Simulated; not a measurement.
# Single-point calculation of TiSe2 (part 1 of 2)

System: TiSe2 (slab, 6 atoms in the cell).
Method: DFT HSE06, scalar-relativistic, plane waves, PAW, no spin polarisation (unnamed code).

The structure derives from an entry of the Crystallography Open Database.

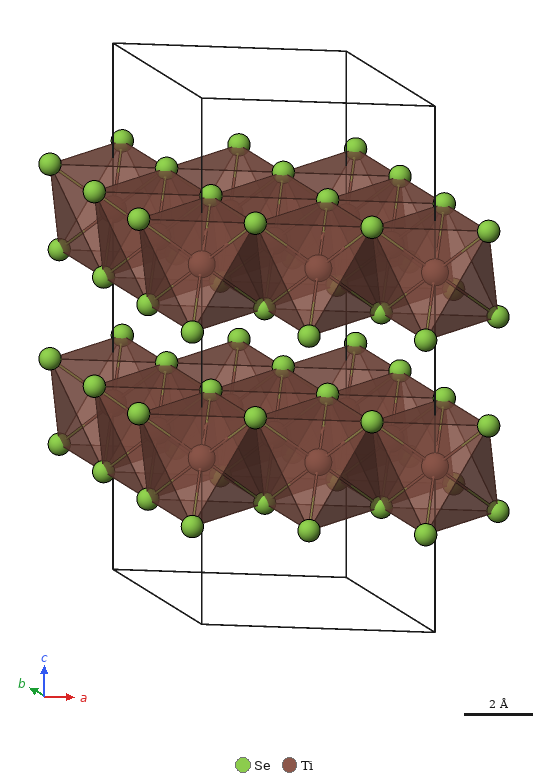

The input geometry (polyhedral view of the 2 × 2 repeat of the cell, with the vacuum cut short, seen slightly off an axis; polyhedra are completed across the faces of the cell).

## The input
```yaml
crystal:
  lattice:
    - [3.4788167437, 0.0, 0.0]
    - [-1.7394083718, 3.0127436752, 0.0]
    - [0.0, 0.0, 43.9640387461]
  atoms:
    - { symbol: Se, position: [0.6666666667, 0.3333333333, 0.3969245723] }
    - { symbol: Ti, position: [0.0, 0.0, 0.4326876401] }
    - { symbol: Se, position: [0.3333333333, 0.6666666667, 0.4680116644] }
    - { symbol: Se, position: [0.6666666667, 0.3333333333, 0.5319883356] }
    - { symbol: Ti, position: [0.0, 0.0, 0.5673123599] }
    - { symbol: Se, position: [0.3333333333, 0.6666666667, 0.6030754277] }
  periodic: [true, true, false]
basis:
  ecutwfc: 420
kpoints:
  mp_grid: { grid: [6, 6, 1] }
  band_path:
    path:
      - [0.0, 0.0, 0.0]
      - [0.5, 0.0, 0.0]
      - [0.3333333333, 0.3333333333, 0.0]
      - [0.0, -0.5, 0.0]
    npoints: 1
hamiltonian:
  xc: hse06
scf:
  occupations: { method: gaussian, width: 0.1 }
  n_extra_bands: 6
output:
  eigenvalues: true
  write_density: true
  write_potential: true
  elf: true
  volumetric_format: npy
```

Machine: 4 threads of Arm Neoverse V2, 24 GiB of memory available, shared host.

Launched with:
```bash
dft run input.yaml --threads 4 --pin off --max-ram 10240MiB --backend cpu --events-out ev --progress --plain --runs-dir out
```

## The program's output
```
scf.n_extra_bands = 6 over 44 filled bands (N_el = 88.0): the run solves 50 bands
Engine: dft, aarch64-unknown-linux-gnu
Pseudopotentials: kind: paw
Pseudopotential: Se, paw, valence charge 16, recommended cutoff 420 eV (normal), Se.paw
Pseudopotential: Ti, paw, valence charge 12, recommended cutoff 420 eV (normal), Ti.paw
Functional definition: HSE06
  parameter a = 0.25
  parameter omega = 0.11/bohr
  exchange = pbe_x - a*pbe_x_sr(omega) + a*exact_x_sr(omega)
  correlation = pbe_c
Crystal: 6 atoms, lattice volume = 460.778 Å³
Basis set: ecut = 420 eV, 8973 PW (Γ)
Bands: 50, of which v1, the nominal top of the filled ones, is band 44 counted from 1 (43 counted from 0)
Symmetry: 12 space group operations
Space group: P-3m1 (ITA 164), of the structure as read, at distance tolerance 7.7e-5 Å
k-points: 7 of 36
Non-local potential: Se, projectors of the file, l = 0: 2, l = 1: 2, l = 2: 3, l = 3: 1
Non-local potential: Ti, projectors of the file, l = 0: 3, l = 1: 2, l = 2: 3, l = 3: 1
PAW form: soft (Blöchl's): semilocal exchange-correlation on the pseudo side does not see the compensation charge
PAW frozen core: Se, regenerated for the run's functional, and the local potential with it (the file was generated under x = pbe(κ = 0.804, μ = 0.2195149727645171), c = pbe(β = 0.06672455060314922))
PAW frozen core: Ti, regenerated for the run's functional, and the local potential with it (the file was generated under x = pbe(κ = 0.804, μ = 0.2195149727645171), c = pbe(β = 0.06672455060314922))
PAW one-centre angular grid: Se, 590 points (default); XC on 64 Gauss nodes
PAW one-centre angular grid: Ti, 590 points (default); XC on 64 Gauss nodes
Initial density: superposition of atomic densities (neutral atoms: chi_scale 0, normalization atom), corrected by the library's trained network
Initial wavefunctions: pseudopotential atomic-orbital guess
Functional: x = pbe(κ = 0.804, μ = 0.2195149727645171), c = pbe(β = 0.06672455060314922), warm-up for x = pbe(κ = 0.804, μ = 0.2195149727645171) + 0.25 (exact − pbe) at short range (hse, ω = 0.20786987370883472 Å⁻¹), c = pbe(β = 0.06672455060314922); HSE06 as pw.x's `hse` composes it (authors' and Libxc's form: `xc: wpbeh`)
SCF iter   1: F=—  HF=-26882.295733 eV  |F-HF|=—  |Δ(HF+E_count)|=         —  Δρ=1.53e-3  dr2=5.27e-2  ethr=1.77e-3  ⟨swp⟩=5.3  Hψ=1400  notcnv=0
preconditioner: auto → none  [insulator: Δε(μ)=0.169 eV  Ē_g=6.474 eV  σ=0.100 eV  W_gap=0.76  n_scr=28 (ndim 8)  ℏωp=9.8 eV  f_vac=0.714  D(μ)=1.91/eV (n_scr^D=12)]
SCF iter   2: F=—  HF=-26882.386437 eV  |F-HF|=—  |Δ(HF+E_count)|=   9.07e-2  Δρ=5.26e-3  dr2=1.11e0  ethr=5.99e-5  ⟨swp⟩=6.3  Hψ=1113  notcnv=0
SCF iter   3: F=—  HF=-26882.295769 eV  |F-HF|=—  |Δ(HF+E_count)|=   9.07e-2  Δρ=7.16e-4  dr2=1.11e-2  ethr=5.99e-5  ⟨swp⟩=5.4  Hψ=997  notcnv=0
SCF iter   4: F=—  HF=-26882.295882 eV  |F-HF|=—  |Δ(HF+E_count)|=   1.13e-4  Δρ=7.91e-4  dr2=7.84e-3  ethr=1.26e-5  ⟨swp⟩=4.7  Hψ=808  notcnv=0
SCF iter   5: F=—  HF=-26882.295446 eV  |F-HF|=—  |Δ(HF+E_count)|=   4.36e-4  Δρ=4.50e-4  dr2=2.43e-3  ethr=8.91e-6  ⟨swp⟩=2.3  Hψ=660  notcnv=0
SCF iter   6: F=—  HF=-26882.295716 eV  |F-HF|=—  |Δ(HF+E_count)|=   2.70e-4  Δρ=2.19e-4  dr2=5.30e-4  ethr=2.76e-6  ⟨swp⟩=5.0  Hψ=811  notcnv=0
SCF iter   7: F=—  HF=-26882.295711 eV  |F-HF|=—  |Δ(HF+E_count)|=   5.03e-6  Δρ=1.92e-4  dr2=4.11e-4  ethr=6.02e-7  ⟨swp⟩=2.0  Hψ=658  notcnv=0
SCF iter   8: F=—  HF=-26882.295686 eV  |F-HF|=—  |Δ(HF+E_count)|=   2.54e-5  Δρ=9.74e-5  dr2=1.09e-4  ethr=4.67e-7  ⟨swp⟩=2.9  Hψ=676  notcnv=0
iter 9 solved again at ethr=2.34e-9 eV; its pass at ethr=1.24e-7 eV (dr2=2.06e-6 eV) is discarded
SCF iter   9: F=—  HF=-26882.295681 eV  |F-HF|=—  |Δ(HF+E_count)|=   4.83e-6  Δρ=1.32e-5  dr2=1.38e-6  ethr=2.34e-9  ⟨swp⟩=4.3  Hψ=1805  notcnv=0
eigensolver tolerance schedule: the retry pair's looser diagonalisation over-reported the residual by 0.49 of it (diagonalisation noise at 0.50 of the residual, at the tolerance the schedule requests for it); recorded, not acted on — ethr = c·dr2/N_el stays at c = 1.0e-1
SCF iter  10: F=—  HF=-26882.295681 eV  |F-HF|=—  |Δ(HF+E_count)|=   7.05e-8  Δρ=9.39e-6  dr2=9.91e-7  ethr=1.57e-9  ⟨swp⟩=5.0  Hψ=854  notcnv=0
SCF iter  11: F=—  HF=-26882.295681 eV  |F-HF|=—  |Δ(HF+E_count)|=   1.13e-7  Δρ=1.15e-6  dr2=1.98e-8  ethr=1.13e-9  ⟨swp⟩=3.9  Hψ=709  notcnv=0
SCF iter  12: F=—  HF=-26882.295681 eV  |F-HF|=—  |Δ(HF+E_count)|=   1.05e-8  Δρ=1.48e-6  dr2=8.74e-8  ethr=2.25e-11  ⟨swp⟩=5.7  Hψ=1050  notcnv=0
SCF iter  13: F=—  HF=-26882.295681 eV  |F-HF|=—  |Δ(HF+E_count)|=   6.98e-9  Δρ=1.19e-6  dr2=1.63e-8  ethr=2.25e-11  ⟨swp⟩=4.6  Hψ=758  notcnv=0
SCF iter  14: F=—  HF=-26882.295681 eV  |F-HF|=—  |Δ(HF+E_count)|=   2.56e-9  Δρ=7.37e-7  dr2=5.99e-9  ethr=1.85e-11  ⟨swp⟩=2.0  Hψ=658  notcnv=0
SCF iter  15: F=-26882.295681 eV  HF=-26882.295681 eV  |F-HF|=3.78e-10  |Δ(HF+E_count)|=  1.89e-10  Δρ=1.81e-7  dr2=3.69e-10  ethr=6.81e-12  ⟨swp⟩=4.4  Hψ=783  notcnv=0
SCF 1 converged in 15 iterations: F = -26882.295681 eV  dr2 = 3.69e-10
  greatest PAW one-centre occupation: 1.000 electrons in one spin orbital (limit 2), on the Se atom at site 3 (counted from 0), in its partial waves of l = 2
Initial density: handed on by an earlier stage of this run
Initial wavefunctions: those handed on with the density
Functional: x = pbe(κ = 0.804, μ = 0.2195149727645171) + 0.25 (exact − pbe) at short range (hse, ω = 0.20786987370883472 Å⁻¹), c = pbe(β = 0.06672455060314922); HSE06 as pw.x's `hse` composes it (authors' and Libxc's form: `xc: wpbeh`)
Exchange kernel: α = 0.2500, screened, ω = 0.2079 Å⁻¹, Wigner–Seitz truncation, v(0) = 1045.9874 eV·Å³, q-mesh 6×6×1, nearest image of the exchange supercell L = 20.87 Å, pair-density grid 18×18×200, without the augmentation charges, whose exchange is taken in its separable form by FFT convolution over the k-point mesh (sized by the pseudopotential files, 24×24×300 at the most), smooth part of the exact exchange by density-matrix convolution
Frozen-core exchange: fock
iter 1 solved again at ethr=1.62e-3 eV; its pass at ethr=1.00e-1 eV (dr2=1.42e0 eV) is discarded
SCF iter   1: F=—  HF=-26887.827067 eV  |F-HF|=—  |Δ(HF+E_count)|=         —  Δρ=1.56e-2  dr2=2.46e0  ethr=1.62e-3  ⟨swp⟩=4.9  Hψ=1567  notcnv=0
eigensolver tolerance schedule calibrated: the retry pair's looser diagonalisation under-reported the residual by θ = 0.36 (0.20/decade); ethr = c·dr2/N_el runs at the constant in force after the calibration composes with the one it found (an armed cap, an earlier calibration), c = 2.4e-2
preconditioner: auto → none  [insulator: Δε(μ)=0.109 eV  Ē_g=8.389 eV  σ=0.100 eV  W_gap=0.56  n_scr=28 (ndim 8)  ℏωp=9.8 eV  f_vac=0.715  D(μ)=1.15/eV (n_scr^D=8)]
SCF iter   2: F=—  HF=-26888.991866 eV  |F-HF|=—  |Δ(HF+E_count)|=    1.16e0  Δρ=3.29e-2  dr2=1.20e1  ethr=6.15e-4  ⟨swp⟩=5.6  Hψ=1136  notcnv=0  recentre
SCF iter   3: F=—  HF=-26887.449687 eV  |F-HF|=—  |Δ(HF+E_count)|=    1.54e0  Δρ=3.00e-3  dr2=6.79e-2  ethr=6.15e-4  ⟨swp⟩=5.1  Hψ=1099  notcnv=0
SCF iter   4: F=—  HF=-26887.442208 eV  |F-HF|=—  |Δ(HF+E_count)|=   7.48e-3  Δρ=1.24e-3  dr2=6.69e-2  ethr=1.55e-5  ⟨swp⟩=5.0  Hψ=1192  notcnv=0
SCF iter   5: F=—  HF=-26887.437253 eV  |F-HF|=—  |Δ(HF+E_count)|=   4.96e-3  Δρ=8.57e-4  dr2=2.17e-2  ethr=1.52e-5  ⟨swp⟩=4.7  Hψ=840  notcnv=0
SCF iter   6: F=—  HF=-26887.482568 eV  |F-HF|=—  |Δ(HF+E_count)|=   4.53e-2  Δρ=1.16e-3  dr2=1.11e-2  ethr=3.88e-6  ⟨swp⟩=5.1  Hψ=1194  notcnv=0
SCF iter   7: F=—  HF=-26887.480957 eV  |F-HF|=—  |Δ(HF+E_count)|=   1.61e-3  Δρ=4.80e-4  dr2=1.42e-3  ethr=2.82e-6  ⟨swp⟩=4.6  Hψ=813  notcnv=0
SCF iter   8: F=—  HF=-26887.483440 eV  |F-HF|=—  |Δ(HF+E_count)|=   2.48e-3  Δρ=4.21e-4  dr2=1.90e-3  ethr=2.36e-7  ⟨swp⟩=5.0  Hψ=1047  notcnv=0
SCF iter   9: F=-26887.483137 eV  HF=-26887.483164 eV  |F-HF|=2.72e-5  |Δ(HF+E_count)|=   2.76e-4  Δρ=5.94e-5  dr2=4.94e-5  ethr=2.36e-7  ⟨swp⟩=5.0  Hψ=924  notcnv=0
SCF 2 stopped early in 9 iterations: F = -26887.483137 eV  dr2 = 4.94e-5
hybrid outer 1: dexx = +5.739e-2 eV, tail = 4.81e-4 eV
Exchange kernel: α = 0.2500, screened, ω = 0.2079 Å⁻¹, Wigner–Seitz truncation, v(0) = 1045.9874 eV·Å³, q-mesh 6×6×1, nearest image of the exchange supercell L = 20.87 Å, pair-density grid 18×18×200, without the augmentation charges, whose exchange is taken in its separable form by FFT convolution over the k-point mesh (sized by the pseudopotential files, 24×24×300 at the most), smooth part of the exact exchange by density-matrix convolution
Frozen-core exchange: fock
SCF iter   1: F=—  HF=-26887.482908 eV  |F-HF|=—  |Δ(HF+E_count)|=         —  Δρ=5.93e-5  dr2=5.31e-5  ethr=2.73e-6  ⟨swp⟩=6.0  Hψ=824  notcnv=0
preconditioner: auto → none  [insulator: Δε(μ)=0.160 eV  Ē_g=7.866 eV  σ=0.100 eV  W_gap=0.69  n_scr=28 (ndim 8)  ℏωp=9.8 eV  f_vac=0.715  D(μ)=1.65/eV (n_scr^D=10)]
iter 2 solved again at ethr=4.19e-9 eV; its pass at ethr=5.28e-8 eV (dr2=3.69e-6 eV) is discarded
SCF iter   2: F=—  HF=-26887.482910 eV  |F-HF|=—  |Δ(HF+E_count)|=   1.56e-6  Δρ=2.73e-5  dr2=6.85e-6  ethr=4.19e-9  ⟨swp⟩=3.0  Hψ=1734  notcnv=0
SCF iter   3: F=—  HF=-26887.482935 eV  |F-HF|=—  |Δ(HF+E_count)|=   2.46e-5  Δρ=3.99e-5  dr2=1.42e-5  ethr=4.17e-9  ⟨swp⟩=5.1  Hψ=1032  notcnv=0
SCF iter   4: F=—  HF=-26887.482932 eV  |F-HF|=—  |Δ(HF+E_count)|=   2.21e-6  Δρ=4.51e-6  dr2=5.99e-7  ethr=4.17e-9  ⟨swp⟩=5.0  Hψ=831  notcnv=0
SCF iter   5: F=—  HF=-26887.482935 eV  |F-HF|=—  |Δ(HF+E_count)|=   2.48e-6  Δρ=6.87e-6  dr2=1.80e-7  ethr=2.47e-10  ⟨swp⟩=6.0  Hψ=1249  notcnv=0
SCF iter   6: F=-26887.482935 eV  HF=-26887.482935 eV  |F-HF|=5.54e-9  |Δ(HF+E_count)|=   5.09e-8  Δρ=2.23e-6  dr2=9.39e-8  ethr=1.72e-10  ⟨swp⟩=4.0  Hψ=775  notcnv=0
SCF 3 converged in 6 iterations: F = -26887.482935 eV  dr2 = 9.39e-8
```

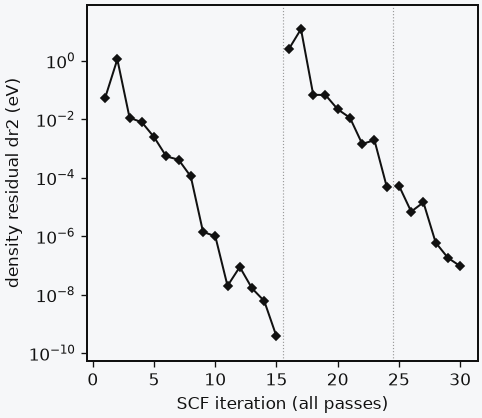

Convergence of the self-consistent field: density residual dr2 against the SCF iteration. The run starts with a semilocal functional; after that each stretch between dotted lines is one SCF of the hybrid functional between two exact rebuilds of the exchange operator by the outer loop. Early passes are stopped at a loose threshold. The passes take 15, 9 and 6 iterations.

Timing: the unnamed-code run behind this (6 atoms in its input) took 3.6 min of wall time on 4 threads of Arm Neoverse V2. The machine was shared, so the time is rough. The unnamed code was a development build.
